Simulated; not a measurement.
**LaSi3Ir (I4mm): from the cell to its phonons**

Task: relax LaSi3Ir (I4mm), then find its harmonic phonons.

Calculated with an electronic-structure code; DFT PBEsol, scalar-relativistic, plane waves, PAW; PAW set soft_1.

## Step 1: Set-up

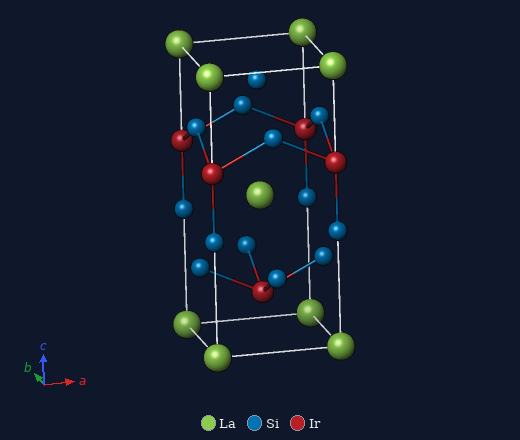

The starting structure, seen slightly off an axis (lanthanum green, silicon blue, iridium red). This picture shows the conventional cell, with its axes. Some periodic images of atoms are drawn too.

Coordinates:

```cif
data_structure
_symmetry_space_group_name_H-M 'P 1'
_symmetry_Int_Tables_number 1
_cell_length_a 5.7713
_cell_length_b 5.7713
_cell_length_c 5.7713
_cell_angle_alpha 136.491
_cell_angle_beta 136.491
_cell_angle_gamma 63.222
_cell_volume 89.95
loop_
_atom_site_label
_atom_site_type_symbol
_atom_site_fract_x
_atom_site_fract_y
_atom_site_fract_z
_atom_site_occupancy
La1 La 0.00000 0.00000 0.00000 1
Si2 Si 0.76150 0.26150 0.50000 1
Si3 Si 0.26150 0.76150 0.50000 1
Si4 Si 0.41120 0.41120 0.00000 1
Ir5 Ir 0.65530 0.65530 0.00000 1
```

## Step 2: Bringing the structure to rest

Harmonic phonons are second derivatives at a point where the forces vanish, and they are wanted at zero stress, so atoms and cell are relaxed first.

input.yaml reads:

```yaml
crystal:
  lattice:
    - [-2.139, 2.139, 4.915]
    - [2.139, -2.139, 4.915]
    - [2.139, 2.139, -4.915]
  atoms:
    - { symbol: La, position: [0.0, 0.0, 0.0] }
    - { symbol: Si, position: [0.7615, 0.2615, 0.5] }
    - { symbol: Si, position: [0.2615, 0.7615, 0.5] }
    - { symbol: Si, position: [0.4112, 0.4112, 0.0] }
    - { symbol: Ir, position: [0.6553, 0.6553, 0.0] }
kpoints:
  mp_grid: { grid: [14, 14, 14] }
hamiltonian:
  xc: pbesol
  pseudopotentials: { kind: paw, paw: { folder: soft_1 }, xc_functional: pbe }
scf:
  occupations: { method: gaussian, width: 0.1 }
output:
  forces: true
  stress: true
  eigenvalues: true
  write_density: true
  write_potential: true
  elf: true
  volumetric_format: npy
relax:
  adjacent_minimum: "off"
  f_tol: 0.005
  max_steps: 80
  cell: { stress_tol: 0.05 }
```

Run with:

```
$ dft run input.yaml --threads 8 --pin off --max-ram 15360MiB --backend cpu --events-out ev --progress --plain --runs-dir out
```

Numbers of over 12 decimals in the logs are rounded to 6 here.

What it wrote:

```text
Engine: dft, x86_64-unknown-linux-gnu
Pseudopotentials: kind: paw
Pseudopotential: La, paw, valence charge 11, recommended cutoff 420 eV (normal), soft_1/La.paw
Pseudopotential: Si, paw, valence charge 4, recommended cutoff 420 eV (normal), soft_1/Si.paw
Pseudopotential: Ir, paw, valence charge 17, recommended cutoff 420 eV (normal), soft_1/Ir.paw
Functional definition: PBEsol
  exchange = pbesol_x
  correlation = pbesol_c
Crystal: 5 atoms, lattice volume = 89.951 Å³
Basis set: ecut = 420 eV, 1753 PW (Γ), exchange–correlation on 80×80×80 points (8 copies of the dense FFT grid, shifted against one another)
Bands: 25, of which v1, the nominal top of the filled ones, is band 20 counted from 1 (19 counted from 0)
Symmetry: 8 space group operations
Space group: I4mm (ITA 107), of the structure as read, at distance tolerance 4.5e-5 Å
k-points: 244 of 2744 (time reversal used)
Non-local potential: La, projectors of the file, l = 0: 3, l = 1: 2, l = 2: 2, l = 3: 3
Non-local potential: Si, projectors of the file, l = 0: 2, l = 1: 2, l = 2: 1
Non-local potential: Ir, projectors of the file, l = 0: 3, l = 1: 2, l = 2: 2, l = 3: 1
PAW form: soft (Blöchl's): semilocal exchange-correlation on the pseudo side does not see the compensation charge
PAW frozen core: La, regenerated for the run's functional, and the local potential with it (the file was generated under x = pbe(κ = 0.804, μ = 0.219515), c = pbe(β = 0.066725))
PAW frozen core: Si, regenerated for the run's functional, and the local potential with it (the file was generated under x = pbe(κ = 0.804, μ = 0.219515), c = pbe(β = 0.066725))
PAW frozen core: Ir, regenerated for the run's functional, and the local potential with it (the file was generated under x = pbe(κ = 0.804, μ = 0.219515), c = pbe(β = 0.066725))
PAW one-centre angular grid: La, 590 points (default); XC on 64 Gauss nodes
PAW one-centre angular grid: Si, 110 points (default); XC on 64 Gauss nodes
PAW one-centre angular grid: Ir, 590 points (default); XC on 64 Gauss nodes
Initial density: superposition of atomic densities (chi_scale 0.1, normalization cell, long waves kept (reshape's long-wave potential 0.00 eV rms))
Initial wavefunctions: pseudopotential atomic-orbital guess
Functional: x = pbesol(κ = 0.804, μ = 0.123457), c = pbesol(β = 0.046)
SCF iter   1: F=—  HF=-19833.042891 eV  |F-HF|=—  |Δ(HF+E_count)|=         —  Δρ=8.48e-2  dr2=1.36e1  ethr=3.10e-3  ⟨swp⟩=5.8  Hψ=27122  notcnv=0
preconditioner: auto → Kerker (q_TF=auto, 2.384 Å⁻¹)  [metal: Δε(μ)=0.010 eV  Ē_g=7.605 eV  σ=0.100 eV  W_gap=0.06  n_scr=14 (ndim 8)  ℏωp=21.4 eV  f_vac=0.000  D(μ)=2.04/eV (n_scr^D=10)]
SCF iter   2: F=—  HF=-19831.199894 eV  |F-HF|=—  |Δ(HF+E_count)|=    1.84e0  Δρ=2.65e-2  dr2=1.05e0  ethr=3.10e-3  ⟨swp⟩=5.6  Hψ=18566  notcnv=0  defer=60
[...]
eigensolver tolerance schedule: the retry pair's looser diagonalisation over-reported the residual by 7573.81 of it (diagonalisation noise at an unbounded share of the residual, at the tolerance the schedule requests for it); recorded, not acted on — ethr = c·dr2/N_el stays at c = 1.0e-1
preconditioner: auto → Kerker (q_TF=auto, 2.389 Å⁻¹)  [metal: Δε(μ)=0.011 eV  Ē_g=8.615 eV  σ=0.100 eV  W_gap=0.06  n_scr=14 (ndim 8)  ℏωp=21.6 eV  f_vac=0.000  D(μ)=1.54/eV (n_scr^D=10)]
SCF iter   2: F=—  HF=-19830.975928 eV  |F-HF|=—  |Δ(HF+E_count)|=   4.91e-6  Δρ=6.68e-6  dr2=8.13e-9  ethr=6.63e-11  ⟨swp⟩=3.0  Hψ=13587  notcnv=0
SCF iter   3: F=—  HF=-19830.975928 eV  |F-HF|=—  |Δ(HF+E_count)|=   3.30e-9  Δρ=7.51e-7  dr2=8.37e-10  ethr=2.03e-11  ⟨swp⟩=2.0  Hψ=10912  notcnv=0
SCF iter   4: F=—  HF=-19830.975928 eV  |F-HF|=—  |Δ(HF+E_count)|=  9.82e-11  Δρ=3.00e-7  dr2=8.58e-11  ethr=2.09e-12  ⟨swp⟩=2.0  Hψ=8155  notcnv=0
SCF iter   5: F=-19830.975928 eV  HF=-19830.975928 eV  |F-HF|=7.28e-12  |Δ(HF+E_count)|=    0.00e0  Δρ=9.92e-8  dr2=1.47e-11  ethr=1.00e-12  ⟨swp⟩=6.9  Hψ=30690  notcnv=0
SCF 6 converged in 5 iterations: F = -19830.975928 eV  dr2 = 1.47e-11
relax step   6: F+E_penalty+E_count = -19830.97592804 eV  Δ(F+E_penalty+E_count) = +1.140e-4 eV  max|allowed force component| = 4.528e-3 eV/Å  Δτ_max = 0.0000 Å  P = +0.001 GPa  Ω = 88.817 Å³  stress off target by 5.07e-3 GPa  SCF on the basis re-selected at this cell (its energy is not comparable with the rows above)  (5 SCF iters)
basis re-selected at this cell: Δ(F+E_penalty+E_count) = +1.140e-4 eV, ΔP = +0.000 GPa vs the last step (what re-selecting the basis moved, of the pressure what is left beyond the Pulay correction that the steps carried, after the strain that the cell walked since its last selection, with what the two solves' SCF thresholds leave and, on support functions, any second-order correction that the steps lacked; it is no m [...]
SCF converged after 5 iterations
Free energy (F): -19830.975928 eV
Harris-Foulkes:  -19830.975928 eV  (|F-HF|=7.28e-12)
Internal energy: -19830.968223 eV  (E = F + TS)
E sigma→0 (E₀):  -19830.972076 eV
Entropy (-TS):   -0.007705 eV (-1.541 meV/atom)
Fermi energy:    13.605214 eV
--- Per-component energies (eV) ---
  E_band       = -204.907200
  E_kinetic    = 855.883546
  E_local      = -2492.796455  (includes V_loc(G=0)·N_el)
  E_nonlocal   = 348.906061
  E_hartree    = 998.533809
  E_xc         = -544.016076
  E_vxc        = -551.551662  (∫ρ·V_xc dr)
  E_paw        = -15952.120684  (= ΣΔE_a)
  E_vpaw       = -362.416682  (= ΣTr[D̂ρ^β])
  E_aug_tail   = 0.000479  (compensation charges beyond the density's cutoff)
  E_ewald      = -3045.887970
  E_core_change = 0.529066  (= ΣΔE_core)
  E_smearing   = -0.007705  (= −TS)
  E_closure    = 0.000000  (closes the sum)
  Σ components = -19830.975928   (vs F -19830.975928, Δ=0.00e0)
--- Forces (eV/Å), atoms counted from 1 ---
  atom   1  La     0.00000000     0.00000000    -0.00078987
  atom   2  Si     0.00000000     0.00000000    -0.00092988
  atom   3  Si    -0.00000000    -0.00000000    -0.00092988
  atom   4  Si    -0.00000000     0.00000000     0.00452819
  atom   5  Ir    -0.00000000     0.00000000    -0.00187818
  max |Σ_I F_I| component: 3.70e-7 eV/Å
--- Stress (GPa, compression-positive) ---
       -0.000315       0.000000      -0.000000
        0.000000      -0.000315       0.000000
       -0.000000      -0.000000       0.005070
  P = ⅓ Tr σ = 0.0015 GPa (0.015 kbar)
--- Band table (eV; the first three rows and the last of 244) ---
  k-point 0: bands = [... 16 lower, 10.7997, 11.9200, 11.9200, 13.7039, 13.7039, 14.8220, 15.5451, 15.7822, ... 1 higher]
  k-point 1: bands = [... 16 lower, 10.7353, 11.9720, 12.0722, 13.0927, 13.5942, 14.9324, 15.6134, 15.8548, ... 1 higher]
  k-point 2: bands = [... 16 lower, 10.8541, 11.9737, 12.1305, 12.5554, 13.4276, 15.0246, 15.7474, 15.8534, ... 1 higher]
  k-point 243: bands = [... 16 lower, 11.0857, 11.3313, 13.2253, 14.2752, 14.2752, 15.0359, 15.0647, 15.5724, ... 1 higher]
--- Relaxed structure (5 steps of the walk, 5 accepted, 1 SCFs on fresh bases) ---
  F+E_penalty+E_count = -19830.97592804 eV   max|allowed force component| = 4.528e-3 eV/Å   (the final SCF, on the basis selected at the relaxed cell)
  cell:  # Å, volume = 88.8166 Å³
    - [-2.127011, 2.127011, 4.907891]
    - [2.127011, -2.127011, 4.907891]
    - [2.127011, 2.127011, -4.907891]
  atoms:
    - { symbol: La, position: [-0.00133479, -0.00133479, 0] }
    - { symbol: Si, position: [0.762348, 0.262348, 0.500000] }
    - { symbol: Si, position: [0.262348, 0.762348, 0.500000] }
    - { symbol: Si, position: [0.412477, 0.412477, 0] }
    - { symbol: Ir, position: [0.653661, 0.653661, 0] }
```

Elapsed: 47 s, on 8 threads of AMD EPYC 7B13 (Zen 3), shared host; peak memory 0.94 GiB; 6 min of CPU time.

Relaxation path:

```csv
step,energy less that of the first step (eV),largest force component (eV/Å),pressure (GPa),volume (Å³)
1,0.0000,0.3106,-1.61,89.95
2,-0.0092,0.1304,0.76,88.37
3,-0.0111,0.0348,0.07,88.76
4,-0.0112,0.0166,-0.04,88.82
5,-0.0113,0.0045,0.00,88.82
6*,-0.0111,0.0045,0.00,88.82
```

Relaxation steps marked * repeat the geometry before them on a plane-wave basis chosen anew for their cell, so energy and pressure can jump there.

Forces are held to the 8 operations that the run works with; a distortion that breaks them can't arise in this run.

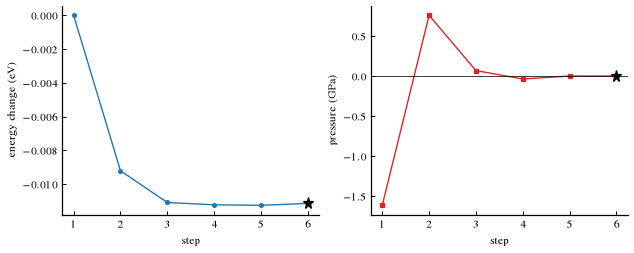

Energy and pressure along the relaxation. Stars mark steps on a basis chosen anew.

```csv
"conventional cell, symmetrised",before,after,change
a (Å),4.278,4.254,-0.6 %
b (Å),4.278,4.254,-0.6 %
c (Å),9.830,9.816,-0.1 %
volume (Å³/atom),17.99,17.76,-1.3 %
```

The atoms that moved most (Å, as changes of fractional coordinates times the final cell):

```csv
atom,dx,dy,dz,length
Ir5,0.000,0.000,-0.016,0.016
La1,0.000,0.000,-0.013,0.013
Si4,0.000,0.000,0.013,0.013
Si2,0.000,0.000,0.008,0.008
Si3,0.000,0.000,0.008,0.008
```

The relaxed structure:

```cif
data_structure
_symmetry_space_group_name_H-M 'P 1'
_symmetry_Int_Tables_number 1
_cell_length_a 5.7564
_cell_length_b 5.7564
_cell_length_c 5.7564
_cell_angle_alpha 136.630
_cell_angle_beta 136.630
_cell_angle_gamma 63.008
_cell_volume 88.82
loop_
_atom_site_label
_atom_site_type_symbol
_atom_site_fract_x
_atom_site_fract_y
_atom_site_fract_z
_atom_site_occupancy
La1 La 0.99867 0.99867 0.00000 1
Si2 Si 0.76235 0.26235 0.50000 1
Si3 Si 0.26235 0.76235 0.50000 1
Si4 Si 0.41248 0.41248 0.00000 1
Ir5 Ir 0.65366 0.65366 0.00000 1
```

Numbers from this step:

* pressure: 0.001480 GPa
* volume per atom: 17.76 Å³
* gap on the k-mesh: 0 eV

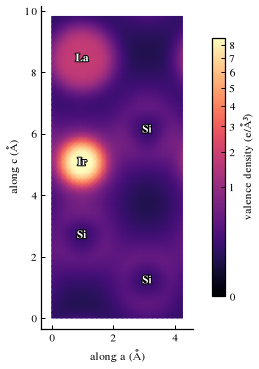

Valence density in the ac plane of the conventional cell at fractional y = 0.000, with atoms of La and Si and Ir within 0.2 Å of it. It is the smooth field of the valence electrons, not physical close to the nuclei. The map starts off the cell's origin, so that atoms lie inside it. The colour scale is stretched toward low values.

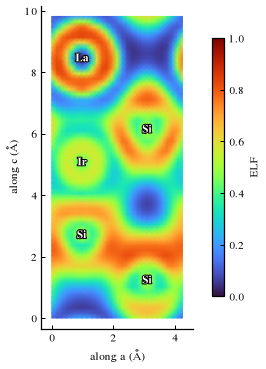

ELF in the ac plane of the conventional cell at fractional y = 0.000, with atoms of La and Si and Ir within 0.2 Å of it. It is the smooth field of the valence electrons, not physical close to the nuclei. The map starts off the cell's origin, so that atoms lie inside it.

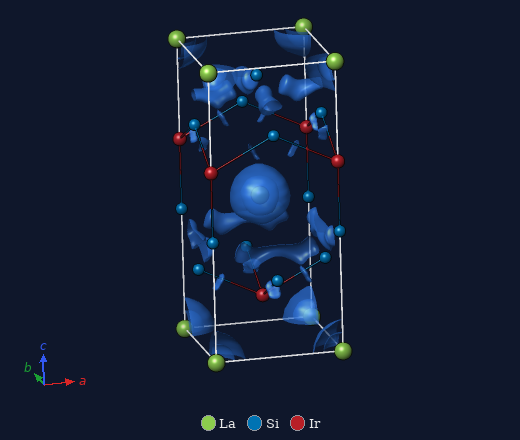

Surface of ELF = 0.75.

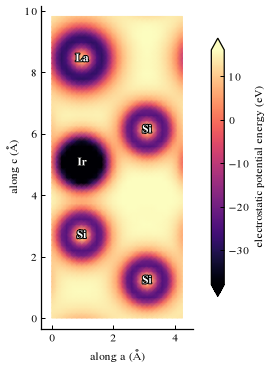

Electrostatic potential energy in the ac plane of the conventional cell at fractional y = 0.000, with atoms of La and Si and Ir within 0.2 Å of it. With pseudopotentials it is smooth inside the atoms' cores, unlike the true potential. The map starts off the cell's origin, so that atoms lie inside it.

In this step the volume went from 17.99 to 17.76 Å³/atom.

## Step 3: Relaxing to small forces for the phonons

Phonons need a cell at rest on their own settings, so the relaxation is repeated with tight tolerances on forces and stress on the k mesh and occupations of the first response run.

input.yaml reads:

```yaml
crystal:
  lattice:
    - [-2.1270110458, 2.1270110458, 4.9078907646]
    - [2.1270110458, -2.1270110458, 4.9078907646]
    - [2.1270110458, 2.1270110458, -4.9078907646]
  atoms:
    - { symbol: La, position: [-0.0013347896, -0.0013347896, 0.0] }
    - { symbol: Si, position: [0.7623482802, 0.2623482802, 0.5] }
    - { symbol: Si, position: [0.2623482802, 0.7623482802, 0.5] }
    - { symbol: Si, position: [0.4124771017, 0.4124771017, 0.0] }
    - { symbol: Ir, position: [0.6536611276, 0.6536611276, 0.0] }
kpoints:
  mp_grid: { grid: [16, 16, 16] }
hamiltonian:
  xc: pbesol
  pseudopotentials: { kind: paw, paw: { folder: soft_1 }, xc_functional: pbe }
scf:
  occupations: { method: methfessel_paxton, width: 0.2 }
output:
  forces: true
  stress: true
  eigenvalues: true
relax:
  adjacent_minimum: "off"
  f_tol: 0.001
  max_steps: 60
  cell: { stress_tol: 0.01 }
```

What it wrote:

```text
[...]
Crystal: 5 atoms, lattice volume = 88.817 Å³
Basis set: ecut = 420 eV, 1713 PW (Γ), exchange–correlation on 80×80×80 points (8 copies of the dense FFT grid, shifted against one another)
Bands: 25, of which v1, the nominal top of the filled ones, is band 20 counted from 1 (19 counted from 0)
Symmetry: 8 space group operations
[...]
k-points: 349 of 4096 (time reversal used)
[...]
cell:  # Å, volume = 88.8129 Å³
    - [-2.127148, 2.127148, 4.907053]
    - [2.127148, -2.127148, 4.907053]
    - [2.127148, 2.127148, -4.907053]
  atoms:
    - { symbol: La, position: [-0.00130187, -0.00130187, 0] }
    - { symbol: Si, position: [0.762345, 0.262345, 0.5] }
    - { symbol: Si, position: [0.262345, 0.762345, 0.5] }
    - { symbol: Si, position: [0.412463, 0.412463, 0] }
    - { symbol: Ir, position: [0.653650, 0.653650, 0] }
[key lines of the parts left out:]
SCF converged after 5 iterations
Free energy (F): -19830.972594 eV
Fermi energy:    13.612512 eV
P = ⅓ Tr σ = 0.0000 GPa (0.000 kbar)
```

It took 39 s on 8 threads; peak memory 1.1 GiB.

Little changed from the start: no atom moved by 0.005 Å and no cell edge by 0.1 %.

This step gave:

```yaml
pressure: 3.43e-5 GPa
```

The largest force component left is 0.48 meV/Å and the pressure is 0.000 GPa, within the tolerances set. The cell now holds 17.76 Å³/atom.

(Part 1 of 2 ends here.)

[Logs are printed without paths, hosts, clocks, repeated set-up lines and the standing remarks that a program may print on its own settings, such as how far it seeks lower states.]

[Hosts, paths, dates, database ids (printed as entryN), source tags and the programs' standing remarks are cut or masked in the printed files.]
